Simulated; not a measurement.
**In2Au (Fm-3m): band structure in Python**

Does In2Au (Fm-3m) have a gap, and where are its band edges? Aim: a band structure, for In2Au (Fm-3m), run from a script.

All numbers are computed with the Python package of the program. Level of theory: DFT PBE, plane waves, PAW.

### 1 The structure

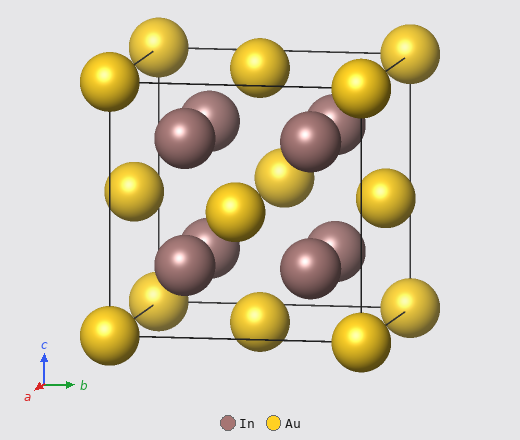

The structure that the script starts from, seen slightly off an axis (indium brown, gold amber). The cell is the conventional one. Atoms on cell faces are repeated.

The script reads in2au.vasp:

```text
In2Au
1.0
   0.00000000    3.25100000    3.25100000
   3.25100000    0.00000000    3.25100000
   3.25100000    3.25100000    0.00000000
In Au
2 1
Direct
   0.25000000    0.25000000    0.25000000
   0.75000000    0.75000000    0.75000000
   0.00000000    0.00000000    0.00000000
```

### 2 The code

Contents of bands_in2au.py:

```python
import dft as az
from ase.io import read
import matplotlib.pyplot as plt
import numpy as np

atoms = read("in2au.vasp", format="vasp")
crystal = az.Crystal.from_ase(atoms)

path = [
    ("G", (0.0, 0.0, 0.0)),
    ("X", (0.5, 0.0, 0.5)),
    ("U", (0.625, 0.25, 0.625)),
]
calculation = (
    crystal.calculation()
    .functional("pbe")
    .basis(550)
    .kpoints(mesh=(6, 6, 6))
    .pseudopotentials("paw")
    .occupations("Fermi-Dirac")
    .band_structure([point for _, point in path], intervals=10)
)
done = calculation.run(threads=1, backend="cpu")
r = done.report

energy = r["free_energy_ev"]
print("In2Au: {:.6f} eV = {:.6f} Ry = {:.6f} Ha".format(energy, energy / 13.605693, energy / 27.211386))
print("Fermi level {:.4f} eV, {} k-points, {} symmetry operations".format(r["fermi_energy_ev"], r["n_kpoints"], r["n_symmetry_ops"]))

bands = done.band_structure()
fermi = bands.fermi_energy_ev
reciprocal = 2 * np.pi * np.linalg.inv(done.lattice.cell_ang).T
steps = np.linalg.norm(np.diff(bands.kpoints_frac @ reciprocal, axis=0), axis=1)
distance = np.concatenate([[0], np.cumsum(steps)])
fig, ax = plt.subplots(figsize=(5, 4))
for channel, colour in zip(bands.channels, ("C0", "C3")):
    ax.plot(distance, channel.eigenvalues_ev - fermi, colour, lw=1)
ax.set_xticks(distance[::10], [label for label, _ in path])
ax.set(ylim=(-6, 6), ylabel="E - E_F (eV)", xlim=(0, distance[-1]))
ax.grid(axis="x")
fig.savefig("bands.png", dpi=100)
first = bands.channels[0].eigenvalues_ev - fermi
near = np.argsort(np.abs(first.mean(axis=0)))[:4]
for band in sorted(near):
    print(f"band {band + 1}: {first[:, band].min():.3f} to {first[:, band].max():.3f} eV")
```

### 3 The calls as engine input

The package turns the script's settings into the engine's input:

```yaml
crystal:
  lattice:
    - [0.0, 3.251, 3.251]
    - [3.251, 0.0, 3.251]
    - [3.251, 3.251, 0.0]
  atoms:
    - { symbol: In, position: [0.25, 0.25, 0.25] }
    - { symbol: In, position: [0.75, 0.75, 0.75] }
    - { symbol: Au, position: [0.0, 0.0, 0.0] }
basis:
  ecutwfc: 550.0
kpoints:
  mp_grid:
    grid: [6, 6, 6]
  band_path:
    path:
      - [0.0, 0.0, 0.0]
      - [0.5, 0.0, 0.5]
      - [0.625, 0.25, 0.625]
    npoints: 10
hamiltonian:
  xc: pbe
  pseudopotentials:
    kind: paw
scf:
  occupations:
    method: fermi_dirac
```

### 4 The run

Command:

```console
python bands_in2au.py
```

Log:

```text
In2Au: -24345.689409 eV = -1789.375184 Ry = -894.687592 Ha
Fermi level 12.9821 eV, 16 k-points, 48 symmetry operations
band 21: -4.526 to 0.351 eV
band 22: -3.340 to 3.121 eV
band 23: -1.884 to 3.121 eV
band 24: -0.217 to 3.121 eV
```

Wall time 5.7 s (1 thread, shared host).

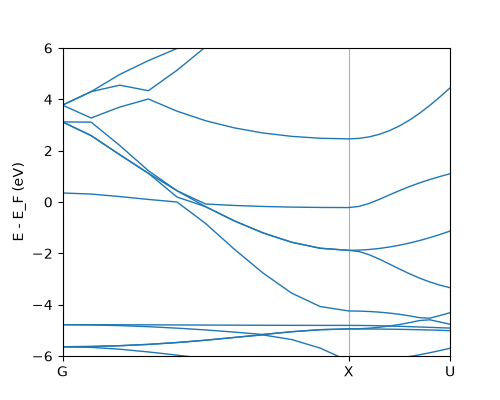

The script's own figure, bands.png.

Lines on the test bed's own set-up are left out of the output.

### 5 What the engine kept of the run

From the engine's report, whether the script printed it or not:

```csv
item,value
SCF cycles in all,6
k-points solved,16
plane waves,1989
bands,27
valence electrons,45
free energy (eV),-24345.68941
Fermi level (eV),12.982
```

### 6 Band structure

The run's results hold a band table, bands.tsv.

From bands.tsv, the levels nearest the Fermi level at the path's corners, in eV from the Fermi level:

| point | band 20 | band 21 | band 22 | band 23 | band 24 | band 25 | band 26 | band 27 |
| --- | --- | --- | --- | --- | --- | --- | --- | --- |
| Γ | -4.78 | 0.35 | 3.12 | 3.12 | 3.12 | 3.77 | 3.77 | 3.77 |
| X | -4.81 | -4.25 | -1.88 | -1.88 | -0.22 | 2.46 | 9.06 | 9.06 |
| U | -4.76 | -4.31 | -3.34 | -1.13 | 1.10 | 4.45 | 6.67 | 6.77 |

### 7 What came out

| quantity | value |
| --- | --- |
| free energy | -24345.6894 eV (-8115.2298 eV/atom) |
| bands on the path | cross the Fermi level |

Bands cross the Fermi level along the path, so it is a metal at this level. The computed bands are complete only to about 3.7 eV above the Fermi level. The mesh is modest for a metal, so energies can be off by several to tens of meV an atom and pressures by half a GPa or more; differences at equal mesh fare better. Only differences from the Fermi energy are physical; the zero of the scale is a convention. Levels are Kohn-Sham eigenvalues on this mesh, without spin-orbit coupling.
